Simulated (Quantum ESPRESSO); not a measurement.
## BAs: gap against volume, fitted and tested on a withheld row

System: BAs, 1 B and 1 As in the cell, space group F-43m. From the study “BAs: band edges against volume”.

Method: DFT PBEsol, scalar-relativistic, plane waves, GBRV ultrasoft pseudopotentials (Quantum ESPRESSO 7.5). Settings shared by all rows: cutoff 40 Ry, 8×8×8 k-mesh, Gaussian occupations, smearing width 0.001 Ry, 12 bands. A parabola through the 5 volumes nearest rest with the conduction minimum at Γ–X gives dE_g/dlnV = 1.01 eV at V/V0 = 1, and the pressures give a bulk modulus of 141 GPa there, so the gap moves by -7 meV/GPa. Semilocal functionals usually give gaps that are too small, and light masses that are too light along with them. Spin–orbit coupling is left out, which can shift and split bands of the heavier elements.

Each row is one run; the cell is scaled evenly and the fractional positions agree within 0.0002.

Results; the value marked ? is withheld (times on 3 MPI ranks of Intel Xeon at 2.80GHz (Skylake/Cascade Lake), shared host):

```csv
volume (Å³/atom),gap (eV),time
12.017,?,9.2 s
12.427,0.9810,8.8 s
12.837,1.0162,9.3 s
13.11,1.0386,7.6 s
13.383,1.0601,6.8 s
13.656,1.0808,6.8 s
13.929,1.1007,7.2 s
14.202,1.1199,13 s
14.476,1.1381,15 s
```

Q: What gap should the row at volume = 12.017 Å³/atom hold? Fit a suitable law to the other rows.

**Law.** While the same band edges bound the gap, it moves smoothly with the deformation; a parabola in u = ln(V/13.383) holds the slope and its change. In symbols, E_g = c0 + c1 u + c2 u², with gap in eV.

**Fit.** Least squares on 8 rows gives c0 = 1.06013, c1 = 1.03269 and c2 = -0.482971.

```csv
volume (Å³/atom),u,computed,fit,computed − fit
12.427,-0.074114,0.9810,0.98094,0.00006
12.837,-0.041654,1.0162,1.01628,-0.00008
13.11,-0.02061,1.0386,1.03864,-0.00004
13.383,0,1.0601,1.06013,-0.00003
13.656,0.020194,1.0808,1.08079,0.00001
13.929,0.039988,1.1007,1.10065,0.00005
14.202,0.059398,1.1199,1.11977,0.00013
14.476,0.078507,1.1381,1.13823,-0.00013
```

The slope at u = 0 is 1.03 eV per unit of ln V, the volume deformation potential of the gap.

**Prediction.** At volume = 12.017 Å³/atom, u = -0.10766, so the law predicts 0.94335 eV. The computed value is 0.9436 eV, 0.00025 above the prediction (under 0.1 % of it). The row lies beyond the fitted rows, so this is an extrapolation. The miss is 3.2 times the rms residual of the fit, 0.00008.

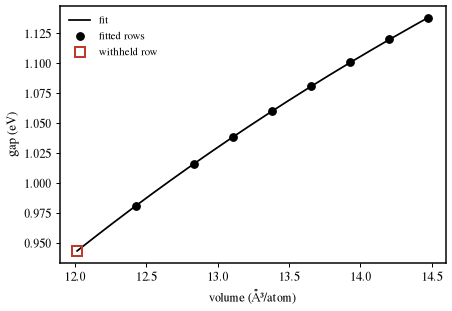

The rows, the fitted law and the withheld row.

[Launcher and loader lines and one remark on files are left out of these logs.]

[Logs are printed without paths, hosts, clocks, repeated set-up lines and the standing remarks that a program may print on its own settings, such as how far it seeks lower states.]

[Hosts, paths, dates, database ids (printed as entryN), source tags and the programs' standing remarks are cut or masked in the printed files.]
